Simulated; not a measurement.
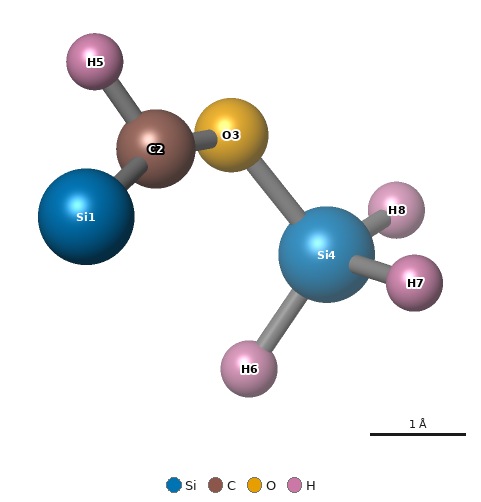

Fig. 1: The structure as given in the input (ball-and-stick view, seen at a tilt; atoms are numbered from 1 in the order of the input).

Run report: CH4OSi2, single-point calculation

The run: single-point calculation of CH4OSi2. Method and program: RHF-CCSD(T), frozen core/def2-TZVPP.

The geometry is a minimum found at another level. The geometry comes from this level: PBE0-D4/def2-TZVP.

## Input
```yaml
crystal:
  periodic: [false, false, false]
  atoms:
    - {symbol: Si, position_ang: [0.334832, 2.641038, -0.239209]}
    - {symbol: C, position_ang: [-0.144495, 1.098969, -0.767377]}
    - {symbol: O, position_ang: [-0.357096, -0.220919, -0.756870]}
    - {symbol: Si, position_ang: [0.073401, -1.092496, 0.595947]}
    - {symbol: H, position_ang: [-0.479358, 1.590898, -1.737952]}
    - {symbol: H, position_ang: [-0.675275, -0.580837, 1.772045]}
    - {symbol: H, position_ang: [1.530939, -0.941290, 0.837600]}
    - {symbol: H, position_ang: [-0.282958, -2.495362, 0.295815]}
basis:
  gaussian: {orbitals: def2-TZVPP}
correlation: {method: ccsd_t}
```

Run as:
```bash
dft run in.yaml --threads 2 --pin off --events-out ev --progress --plain --max-ram 4352MiB
```

## Log
```
Functional definition: HF
  name "HF"
  cite "Fock, Z. Phys. 61, 126 (1930) doi:10.1007/BF01340294"
  parent pbe
  exchange = exact_x
  correlation = 0
1194 factors; integrals over basis functions are off by at most 8.4e-4 eV
mean field evaluation 1: about -18851.0533 eV, gradient 3.7e1 eV
mean field evaluation 2: about -18851.3575 eV, gradient 3.7e1 eV
mean field evaluation 4: about -18855.0730 eV, gradient 4.3e0 eV
mean field evaluation 8: about -18855.1817 eV, gradient 4.0e-1 eV
mean field evaluation 16: about -18855.1845 eV, gradient 1.6e-6 eV
mean field -18855.18447177 eV, -692.9152488345 hartree, gradient 1.6e-6 eV, S^2 0.000000; 0 other end points of the search recorded, 0 dependent functions left out; unrestricted orbitals would lower it
12 core orbitals not correlated: weight in the atoms' cores, before any rotation towards them, 1.000 or more for the frozen orbitals, at most 0.000 for the correlated occupied ones
reference -18855.18447177 eV, -692.9152488345 hartree; 11, 11 occupied and 179, 179 virtual orbitals, 1194 factors
second order -16.85494398 eV of doubles, -0.00000000 eV of singles
cycle   1  -17.18055636 eV  change   -3.3e-1 eV  update   1.2e-1
cycle   2  -17.72703852 eV  change   -5.5e-1 eV  update   4.0e-2
cycle   3  -17.87239673 eV  change   -1.5e-1 eV  update   2.2e-2
cycle   4  -17.86337313 eV  change    9.0e-3 eV  update   6.0e-3
cycle   5  -17.85932049 eV  change    4.1e-3 eV  update   2.9e-3
cycle   6  -17.86054374 eV  change   -1.2e-3 eV  update   1.1e-3
cycle   7  -17.86006856 eV  change    4.8e-4 eV  update   6.0e-4
cycle   8  -17.85986625 eV  change    2.0e-4 eV  update   2.5e-4
cycle   9  -17.86000358 eV  change   -1.4e-4 eV  update   1.1e-4
cycle  10  -17.85999298 eV  change    1.1e-5 eV  update   3.3e-5
cycle  11  -17.85997106 eV  change    2.2e-5 eV  update   1.4e-5
```

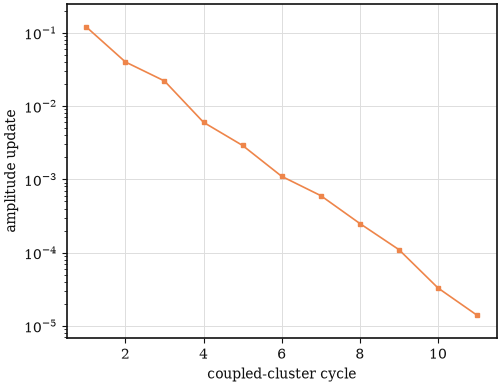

Fig. 2: Convergence of the coupled-cluster equations: amplitude update against the coupled-cluster cycle. The residual falls at every step.

```
perturbative correction -0.81053513 eV, -0.0297866166 hartree
Total energy: -18873.85497796 eV, -693.6013772817 hartree
```

## Key numbers

- outcome: converged
- total energy: −18873.8550 eV
- mean-field energy: −18855.1845 eV
- CCSD correlation: −17.8600 eV
- (T) correction: −0.8105 eV
- T1 diagnostic: 0.016
- SCF solution under orbital rotations: stable within restricted orbitals
- hardware: 2 threads of Arm Neoverse V2, 23 GiB of memory available, shared host
- wall time: 61 s (CPU time 2 min)
- peak memory: 2.4 GiB
